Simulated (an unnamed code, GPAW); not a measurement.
# KS3Br (model structure): what the settings do to the optical spectrum

Settings are changed, step by step, from a base run on KS3Br (model structure). The cell was made here by substitution or stacking, whether or not such a phase is known. It was built so: All I replaced by Br and O replaced by S in the R3m structure of KIO3. The cell is first relaxed with the unnamed code.

Calculated with GPAW 26.7.0; DFT, RPBE, plane-wave PAW (GPAW data sets), scalar-relativistic, RPA, optical limit.

## Step 1: Starting point

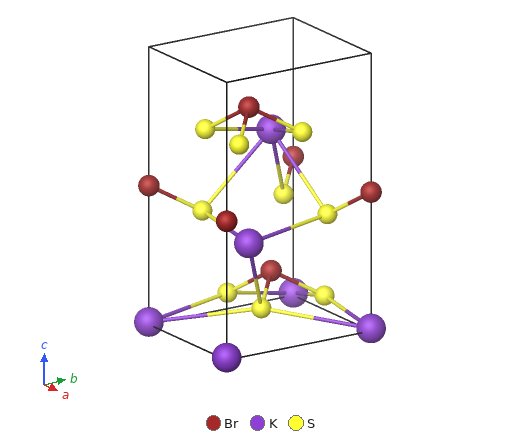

The cell as given, slightly off an axis (bromine red, potassium purple, sulfur yellow). This picture shows the conventional cell, with its axes. Bonds to atoms that aren't drawn are left out. Some periodic images of atoms are drawn too.

## Step 2: Relaxation

Spectra hang on bond lengths, so the cell is first brought to its minimum.

This step: DFT, RPBE, plane-wave PAW, default files, scalar-relativistic, relaxation (unnamed code).

The input, input.yaml:

```yaml
crystal:
  lattice:
    - [3.6875340021, 2.1289987488, 3.07282867]
    - [-3.6875340021, 2.1289987488, 3.07282867]
    - [0.0, -4.2579974975, 3.07282867]
  atoms:
    - { symbol: Br, position: [0.5, 0.5, 0.5] }
    - { symbol: K, position: [0.0093, 0.0093, 0.0093] }
    - { symbol: S, position: [0.1072, 0.5442, 0.5442] }
    - { symbol: S, position: [0.5442, 0.5442, 0.1072] }
    - { symbol: S, position: [0.5442, 0.1072, 0.5442] }
kpoints:
  mp_grid: { grid: [4, 4, 4] }
scf:
  occupations: { method: fermi_dirac, width: 0.05 }
hamiltonian:
  xc: rpbe
output:
  forces: true
  stress: true
relax:
  f_tol: 0.02
  max_steps: 50
  cell: {}
```

Command:

```console
$ dft run input.yaml --threads 1 --pin off --max-ram 4096MiB --backend cpu --events-out ev --progress --plain --runs-dir out
```

Numbers of over 12 decimals in the logs are rounded to 6 here.

Output:

```text
Engine: dft, aarch64-unknown-linux-gnu
Pseudopotentials: kind: paw
Pseudopotential: Br, paw, valence charge 7, recommended cutoff 420 eV (normal), Br.paw
Pseudopotential: K, paw, valence charge 9, recommended cutoff 420 eV (normal), K.paw
Pseudopotential: S, paw, valence charge 6, recommended cutoff 420 eV (normal), S.paw
Functional definition: RPBE
  parameter kappa = 0.804
[...]
cell:  # Å, volume = 200.2219 Å³
    - [3.997409, 2.307905, 3.617126]
    - [-3.997409, 2.307905, 3.617126]
    - [-4.029409173529758e-17, -4.615811, 3.617126]
  atoms:
    - { symbol: Br, position: [0.350209, 0.350209, 0.350209] }
    - { symbol: K, position: [0.057552, 0.057552, 0.057552] }
    - { symbol: S, position: [-0.057441, 0.677290, 0.677290] }
    - { symbol: S, position: [0.677290, 0.677290, -0.057441] }
    - { symbol: S, position: [0.677290, -0.057441, 0.677290] }
[key lines of the parts left out:]
SCF converged after 5 iterations
Free energy (F): -7049.872294 eV
Fermi energy:    1.409285 eV
P = ⅓ Tr σ = 0.0077 GPa (0.077 kbar)
```

Wall time 2 min (1 thread of Arm Neoverse V1, shared host); peak memory 0.37 GiB.

Step by step (22 of 30):

```
step  energy less that of the first step (eV)  largest force component (eV/Å)  pressure (GPa)  volume (Å³)
   1                                   0.0000                          2.2282            6.74       144.74
   2                                  -0.6826                          0.3707            1.50       154.38
   4                                  -0.8845                          0.0503            0.12       164.72
   5                                  -0.9468                          0.2463            0.21       163.44
   7                                  -1.0092                          0.1139            0.38       165.49
   8                                  -1.0130                          0.0889            0.15       166.79
   9                                  -1.0192                          0.0857           -0.09       166.73
  11                                  -1.0446                          0.1869            0.30       159.70
  12                                  -1.2652                          1.4620            2.05       153.84
  13                                  -2.3156                          1.7559            2.19       156.31
  15                                  -3.1153                          0.7050            0.67       176.19
  16                                  -3.3552                          0.2603            0.56       187.73
  18                                  -3.5919                          0.2120           -0.19       191.57
  19                                  -3.6946                          0.2084           -0.09       191.78
  20                                  -3.7908                          0.1489           -0.21       190.19
  22                                  -3.7125                          1.6899            1.50       197.37
  23                                  -3.8135                          0.1034           -0.05       191.23
  24                                  -3.8292                          0.1322            0.28       193.62
  26                                  -3.8394                          0.0038           -0.01       195.79
 27*                                  -3.8505                          0.0092            0.09       195.79
  29                                  -3.8522                          0.0055            0.01       200.22
 30*                                  -3.8523                          0.0055            0.01       200.22
```

Relaxation steps marked * repeat the geometry before them on a plane-wave basis chosen anew for their cell, so energy and pressure can jump there. Other such steps can lie between the rows shown. Relaxation steps 21, 22 were tried and not accepted.

Forces are held to the 6 operations that the run works with; a distortion that breaks them can't arise in this run.

```
     cell as run  before  after   change
           a (Å)   5.251  5.864  +11.7 %
           b (Å)   5.251  5.864  +11.7 %
           c (Å)   5.251  5.864  +11.7 %
           α (°)   89.22  85.95   -3.7 %
           β (°)   89.22  85.95   -3.7 %
           γ (°)   89.22  85.95   -3.7 %
volume (Å³/atom)   28.95  40.04  +38.3 %
```

The atoms that moved most (Å, as changes of fractional coordinates times the final cell):

```
atom      dx      dy      dz  length
 Br1   0.000   0.000  -1.625   1.625
  S4   0.000   1.374   0.367   1.423
  S3  -1.190  -0.687   0.367   1.423
  S5   1.190  -0.687   0.367   1.423
  K2   0.000   0.000   0.524   0.524
```

Final coordinates:

```xyz
5
Lattice="3.9974 2.3079 3.6171 -3.9974 2.3079 3.6171 0.0000 -4.6158 3.6171" Properties=species:S:1:pos:R:3 pbc="T T T"
Br    0.0000    0.0000    3.8003
K     0.0000    0.0000    0.6245
S    -2.9370   -1.6957    4.6919
S     0.0000    3.3914    4.6919
S     2.9370   -1.6957    4.6919
```

The relaxation ends with a largest force component of 0.0055 eV/Å and a pressure of 0.01 GPa.

## Step 3: Ground state

The self-consistent density comes first; it also tells whether there is a gap, which decides the occupations and the need for a Drude term.

This step: DFT, RPBE, plane-wave PAW (GPAW data sets), scalar-relativistic, ground state (GPAW 26.7.0).

The input, gs.py:

```python
from ase import Atoms
from ase.dft.bandgap import bandgap
from gpaw import GPAW, PW, FermiDirac

atoms = Atoms(['Br', 'K', 'S', 'S', 'S'],
              cell=[[3.997409325574, 2.307905350198, 3.617125950989],
                    [-3.997409325574, 2.307905350198, 3.617125950989],
                    [0.000000000000, -4.615810700346, 3.617125951021]],
              scaled_positions=[[0.350209212500, 0.350209212500, 0.350209212500],
                                [0.057551866900, 0.057551866900, 0.057551866900],
                                [0.942558582600, 0.677290169000, 0.677290169000],
                                [0.677290169000, 0.677290169000, 0.942558582600],
                                [0.677290169000, 0.942558582600, 0.677290169000]],
              pbc=[True, True, True])
atoms.calc = GPAW(mode=PW(450), xc='RPBE', kpts={'size': (4, 4, 4), 'gamma': True},
                  occupations=FermiDirac(0.05), maxiter=150, txt='gs.txt')
print('energy (eV)', atoms.get_potential_energy())
print('Fermi level (eV)', atoms.calc.get_fermi_level())
print('valence electrons', atoms.calc.get_number_of_electrons())
print('gap (eV)', bandgap(atoms.calc, output=None)[0])
print('direct gap (eV)', bandgap(atoms.calc, direct=True, output=None)[0])
atoms.calc.write('gs.gpw')
```

Command:

```console
$ OMP_NUM_THREADS=1 python gs.py
```

Output:

```text
__  _  _
 | _ |_)|_||  |
 |__||  | ||/\| - 26.7.0

Versions:
  Python: 3.12.14
  ASE:    3.29.0
  Numpy:  2.5.5
  Scipy:  1.18.1
  Libxc:  7.0.0

Input parameters:
  mode=PW(ecut=450.000000),
  kpts=MonkhorstPack(size=(4, 4, 4), gamma=True),
  maxiter=150,
  occupations=Occupations(name='fermi-dirac', width=0.05, fixmagmom=False),
  xc=XC(name='RPBE')

Diagonalizing LCAO Hamiltonian
Converting LCAO to pw mode

[...]
|         19 |         2.885 |     0.000 |
|         20 |         4.154 |     0.000 |

Gap: 1.648 eV
Transition (v -> c):
  (s=0, k=12, n=16, [0.50, 0.50, 0.50]) -> (s=0, k=0, n=17, [0.00, 0.00, 0.00])
Direct/indirect transitions are different
Direct gap: 1.817 eV
Transition at: (s=0, k=6, n=16, [0.50, 0.00, 0.00])

--- standard output ---
energy (eV) -15.569910
Fermi level (eV) 0.752709
valence electrons 34.0
gap (eV) 1.648052
direct gap (eV) 1.816994
[key lines of the parts left out:]
Converged in 10 steps
Free energy:     -15.569910
dipole moment: (-0.000000, -0.000000, -0.741776)  # |e|*Ang
```

Numbers from this step:

| Quantity | Value |
| --- | --- |
| energy | -15.57 eV |
| Fermi energy | 0.7527 eV |
| gap on the k-mesh | 1.648 eV |
| direct gap on the mesh | 1.817 eV |
| electrons | 34 |

There is a gap, 1.65 eV on this mesh (points off the mesh can give less), so no carriers' term is needed.

## Step 4: Bands for the response

The response needs many more empty bands than the density does.

This step: DFT, RPBE, plane-wave PAW (GPAW data sets), scalar-relativistic, bands at fixed density (GPAW 26.7.0).

The input, nscf.py:

```python
from ase.dft.bandgap import bandgap
from gpaw import GPAW, FermiDirac

calc = GPAW('gs.gpw').fixed_density(kpts={'size': (6, 6, 6), 'gamma': True}, nbands=86, convergence={'bands': 80},
                                    occupations=FermiDirac(0.001), txt='nscf.txt')
print('gap (eV)', bandgap(calc, output=None)[0])
print('direct gap (eV)', bandgap(calc, direct=True, output=None)[0])
print('top band over the Fermi level (eV)', min(calc.get_eigenvalues(kpt=k)[79] for k in range(len(calc.get_ibz_k_points()))) - calc.get_fermi_level())
calc.write('full.gpw', mode='all')
```

Command:

```console
$ OMP_NUM_THREADS=1 python nscf.py
```

Output:

```text
Diagonalizing LCAO Hamiltonian
Converting LCAO to pw mode
convergence criteria:
- Maximum integral of absolute [eigenst]ate change: 4e-08 eV^2 / valence electron
maximum number of iterations: 150

SCF iterations
|iter     |      energy | eigst |  dens |
|iter:   1||             | +3.69 |       |
|iter:   2||             | +2.47 |       |
|iter:   3||             | +1.52 |       |
[...]
|iter:  17||             | -6.85 |       |
|iter:  18||             | -7.22 |       |
|iter:  19||             | -7.43c|       |
SCF steps: 19
  __  _  _
 | _ |_)|_||  |
 |__||  | ||/\| - 26.7.0

Versions:
  Python: 3.12.14
  ASE:    3.29.0
  Numpy:  2.5.5
  Scipy:  1.18.1
  Libxc:  7.0.0

Input parameters:
  mode=PW(ecut=450.000000),
  convergence={'bands': 80},
  gpts=array([30, 30, 30]),
  kpts=MonkhorstPack(size=(6, 6, 6), gamma=True),
  maxiter=150,
  nbands=86,
  occupations=Occupations(name='fermi-dirac', width=0.001, fixmagmom=False),
  parallel={},
  xc=XC(name='RPBE')

--- standard output ---
gap (eV) 1.648034
direct gap (eV) 1.816994
top band over the Fermi level (eV) 23.064626
```

## Step 5: Dielectric function, RPA

Local fields let the induced charge screen the field inside the cell, which as a rule lowers ε, most along directions where the density is uneven.

This step: DFT, RPBE, plane-wave PAW (GPAW data sets), scalar-relativistic, RPA, optical limit (GPAW 26.7.0).

The input, df.py:

```python
from gpaw.response.df import DielectricFunction

df = DielectricFunction('full.gpw', frequencies={'type': 'nonlinear', 'domega0': 0.03, 'omega2': 8},
                        ecut=50,
                        eta=0.2,
                        nbands=80,
                        txt='df.txt')
for direction in ['x', 'z']:
    df.get_dielectric_function(xc='RPA', direction=direction, filename=f'df_{direction}.csv')
```

Command:

```console
$ OMP_NUM_THREADS=1 python df.py
```

Output:

```text
Using integrator: PointIntegrator
NonLinearFrequencyDescriptor(from 0.000 to 54.791 eV, 477 points)
Nonperiodic BCs:  [False False False]
Using integrator: PointIntegrator
NonLinearFrequencyDescriptor(from 0.000 to 54.791 eV, 477 points)
Nonperiodic BCs:  [False False False]

Calculating chi0 body with:
    Ground state adapter containing:
    Number of spins: 1
    Number of kpoints: 216
    Number of irreducible kpoints: 32
    Number of completely occupied states: 17
    Number of partially occupied states: 17

    Linear response parametrization:
    q_c: [0.0, 0.0, 0.0]
[...]
Calculating chi0 optical extensions with:
    Ground state adapter containing:
    Number of spins: 1
    Number of kpoints: 216
    Number of irreducible kpoints: 32
    Number of completely occupied states: 17
    Number of partially occupied states: 17

    Linear response parametrization:
    Number of frequency points: 477
    Planewave cutoff: 50.0
    Number of bands: 80
    Number of planewaves: 167
    Broadening (eta): 0.2
Integrating chi0 head and wings.

Symmetries of q_c:
    Direct symmetries (Uq -> q): 6
    Indirect symmetries (TUq -> q): 6
In total 12 allowed symmetries.

32 groups of equivalent kpoints. 85.185185% reduction.

Integral kind: spectral function wings
```

Read-outs, printed or worked out from the files:

| Item | Value |
| --- | --- |
| electronic dielectric constant ε∞, mean over x, y and z (by symmetry where fewer were run) | 2.912 |
| main peak of Im epsilon, first axis | 2.993 eV |

The Im ε has structure finer than the step of the table below, so its rows give means over 1 eV, whole bins alone (the curve runs from 0 to 19.9 eV). Peaks (eV: height): E ∥ x 3.0: 4.03, 7.4: 1.81, 11.0: 1.86; E ∥ z 3.2: 0.814, 7.6: 1.61, 10.4: 1.28, 16.3: 1.02.

Values under the direct gap are tails of Lorentzian lines. Im ε against photon energy; means over each step:

```
photon energy (eV)  E ∥ x   E ∥ z
                 1  0.110  0.0180
                 2  0.852   0.109
                 3   3.33   0.624
                 4  0.875   0.307
                 5  0.306   0.213
                 6  0.585   0.587
                 7   1.49    1.27
                 8   1.19    1.44
                 9   1.64    1.26
                10   1.48    1.17
                11   1.71    1.04
                12   1.40   0.963
                13   1.47   0.757
                14   1.22   0.868
                15  0.855   0.921
                16  0.638   0.996
                17  0.567   0.894
                18  0.579   0.844
                19  0.489   0.684
```

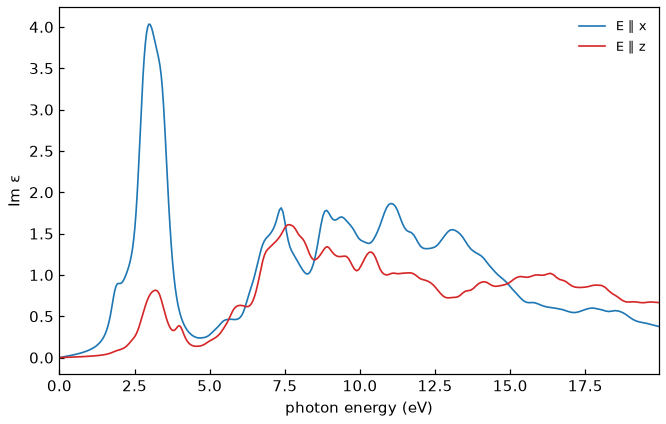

Im ε, plotted against photon energy.

## Step 6: Bootstrap kernel with scissors of 1.5 eV

The bootstrap kernel takes its long-range strength from the dielectric function itself, with no typed parameter.

This step: DFT, RPBE, plane-wave PAW (GPAW data sets), scalar-relativistic, linear-response TDDFT with the bootstrap kernel, optical limit (GPAW 26.7.0).

The input, df.py:

```python
from gpaw.response.df import DielectricFunction

df = DielectricFunction('full.gpw', frequencies={'type': 'nonlinear', 'domega0': 0.03, 'omega2': 8},
                        ecut=50,
                        eta=0.2,
                        nbands=80,
                        eshift=1.5,
                        txt='df.txt')
for direction in ['x']:
    df.get_dielectric_function(xc='Bootstrap', direction=direction, filename=f'df_{direction}.csv')
```

Command:

```console
$ OMP_NUM_THREADS=1 python df.py
```

Output:

```text
Using integrator: PointIntegrator
NonLinearFrequencyDescriptor(from 0.000 to 54.791 eV, 477 points)
Nonperiodic BCs:  [False False False]
Using integrator: PointIntegrator
NonLinearFrequencyDescriptor(from 0.000 to 54.791 eV, 477 points)
Nonperiodic BCs:  [False False False]

Calculating chi0 body with:
    Ground state adapter containing:
    Number of spins: 1
    Number of kpoints: 216
    Number of irreducible kpoints: 32
    Number of completely occupied states: 17
    Number of partially occupied states: 17

    Linear response parametrization:
    q_c: [0.0, 0.0, 0.0]
[...]
Calculating chi0 optical extensions with:
    Ground state adapter containing:
    Number of spins: 1
    Number of kpoints: 216
    Number of irreducible kpoints: 32
    Number of completely occupied states: 17
    Number of partially occupied states: 17

    Linear response parametrization:
    Number of frequency points: 477
    Planewave cutoff: 50.0
    Number of bands: 80
    Number of planewaves: 167
    Broadening (eta): 0.2
Integrating chi0 head and wings.

Symmetries of q_c:
    Direct symmetries (Uq -> q): 6
    Indirect symmetries (TUq -> q): 6
In total 12 allowed symmetries.

32 groups of equivalent kpoints. 85.185185% reduction.

Integral kind: spectral function wings
```

This step gave:

| Item | Value |
| --- | --- |
| electronic dielectric constant ε∞ along x | 3.278 |
| main peak of Im epsilon, first axis | 4.218 eV |

The Im ε has structure finer than the step of the table below, so its rows give means over 1 eV, whole bins alone (the curve runs from 0 to 19.9 eV). Peaks (eV: height): base run 3.0: 4.03, 7.4: 1.81, 11.0: 1.86; bootstrap kernel with scissors of 1.5 eV 4.2: 6.61, 8.8: 2.38, 10.3: 2.37.

The runs together. Table of Im ε by photon energy; means over each step:

```
photon energy (eV)  base run  bootstrap kernel with scissors of 1.5 eV
                 1     0.110                                    0.0375
                 2     0.852                                     0.119
                 3      3.33                                     0.890
                 4     0.875                                      4.20
                 5     0.306                                      2.21
                 6     0.585                                     0.336
                 7      1.49                                     0.592
                 8      1.19                                      1.61
                 9      1.64                                      1.90
                10      1.48                                      1.83
                11      1.71                                      1.90
                12      1.40                                      1.79
                13      1.47                                      1.63
                14      1.22                                      1.42
                15     0.855                                      1.29
                16     0.638                                     0.899
                17     0.567                                     0.624
                18     0.579                                     0.553
                19     0.489                                     0.545
```

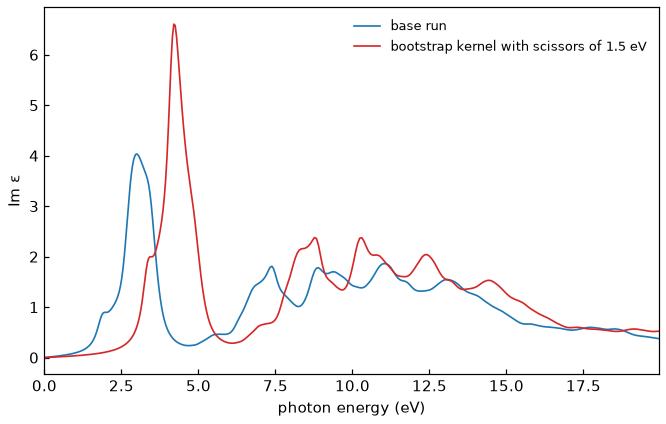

Im ε, plotted against photon energy.

ε∞ along x goes from 3.27 to 3.28 and the main peak goes from 2.99 to 4.22 eV. Kernel and scissors change together here, so their effects are mixed.

(Continued in part 2 of 2.)

[Machine, clock and banner lines and Python warnings are left out of the logs.]

[Logs are printed without paths, hosts, clocks, repeated set-up lines and the standing remarks that a program may print on its own settings, such as how far it seeks lower states.]

[Hosts, paths, dates, database ids (printed as entryN), source tags and the programs' standing remarks are cut or masked in the printed files.]
